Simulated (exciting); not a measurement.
Consider Ag2S, space group Cm.

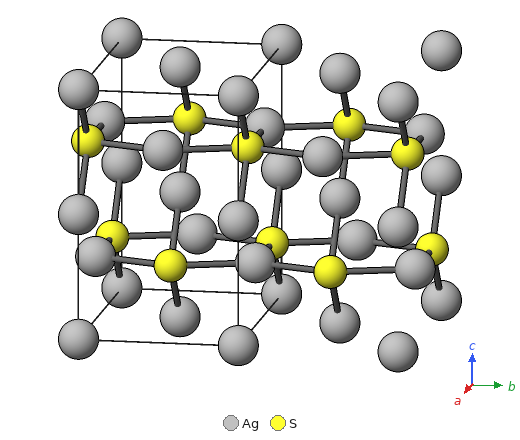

The structure (silver light grey, sulfur yellow). Bonds to atoms that aren't drawn are left out. 1×2×1 conventional cells are drawn. Some periodic images of atoms are drawn too.

```cif
data_structure
_symmetry_space_group_name_H-M 'P 1'
_symmetry_Int_Tables_number 1
_cell_length_a 4.2315
_cell_length_b 4.2315
_cell_length_c 7.4342
_cell_angle_alpha 90.091
_cell_angle_beta 90.091
_cell_angle_gamma 67.838
_cell_volume 123.28
loop_
_atom_site_label
_atom_site_type_symbol
_atom_site_fract_x
_atom_site_fract_y
_atom_site_fract_z
_atom_site_occupancy
Ag1 Ag 0.99734 0.99734 0.00096 1
Ag2 Ag 0.39492 0.39492 0.74886 1
Ag3 Ag 0.60213 0.60213 0.25128 1
Ag4 Ag 0.99959 0.99959 0.50106 1
S5 S 0.21749 0.21749 0.25076 1
S6 S 0.77947 0.77947 0.75005 1
```

Absorber: atom 1, with 2 S at 2.41 Å (linear, site symmetry m). Method: exciting, all-electron LAPW+lo, LDA, exchange and screened direct term (singlet BSE), 3×3×2 shifted k points, 41 conduction bands, |G+q| up to 3 bohr⁻¹ (2 in the exchange term), full RPA screening with nempty = 75, Lorentzian half width 1.2 eV.

Question: Predict the Ag L₃ near-edge structure at this level.

Bound core exciton? Undecided on this mesh: the first bright state (over 5 % of the brightest) lies at 0.04 eV from the Kohn–Sham onset and at -0.43 eV from the lowest bare transition of its own mesh. Maxima (height): 0.9 eV (0.89), 7.9 eV (1.00) and 17.0 eV (0.82).

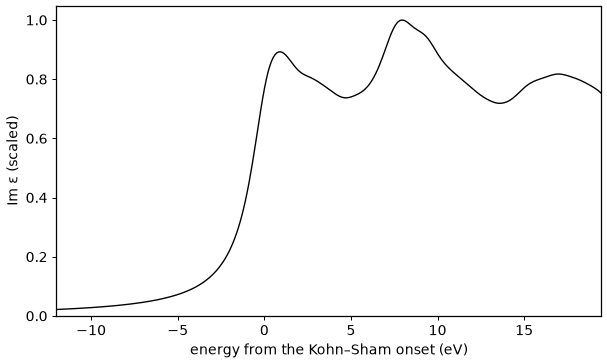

Energy from the Kohn–Sham onset, core level to the lowest empty state found on the meshes used; Im ε in relative units.

A mesh of 18 points doesn't converge binding energies, and fine structure above the first lines is partly noise of the mesh. Exchange and the short-range direct term aren't converged in the kernel cutoff. The zero comes from the unshifted 4×4×2 ground-state mesh; it is exact only where the band minimum lies on that mesh. The conduction states carry no spin here, so the exchange coupling to the spinor core hole is only partly held. This core level is treated alone, with no coupling to its spin–orbit partner. The Kohn–Sham onset, 3284 eV, is no photon energy (tabulated edge of the element: 3351 eV): the scale needs a rigid shift. Bands and screening come from semilocal DFT, whose small gap overscreens. Vibrations and energy-dependent lifetimes are left out. The structure is a Materials Project entry, computed there, and may be a hypothetical form.

Measured cost of the runs behind these results (exciting, LDA, LAPW, Ag2S, 6 atoms), all on 4 MPI ranks of Intel Xeon at 2.70GHz, shared host:

| run | k-mesh | empty bands | wall time |
| --- | --- | --- | --- |
| SCF | 4×4×2 | – | 1.7 min |
| core-level BSE, from stored matrix elements | 3×3×2 | 41 | 12 min |

Each time is that of one step. Some steps read the files of earlier runs, which need not all be listed here.

[Banner, clock and machine lines of the logs are left out without a mark of their own.]

[Logs are printed without paths, hosts, clocks, repeated set-up lines and the standing remarks that a program may print on its own settings, such as how far it seeks lower states.]

[Hosts, paths, dates, database ids (printed as entryN), source tags and the programs' standing remarks are cut or masked in the printed files.]
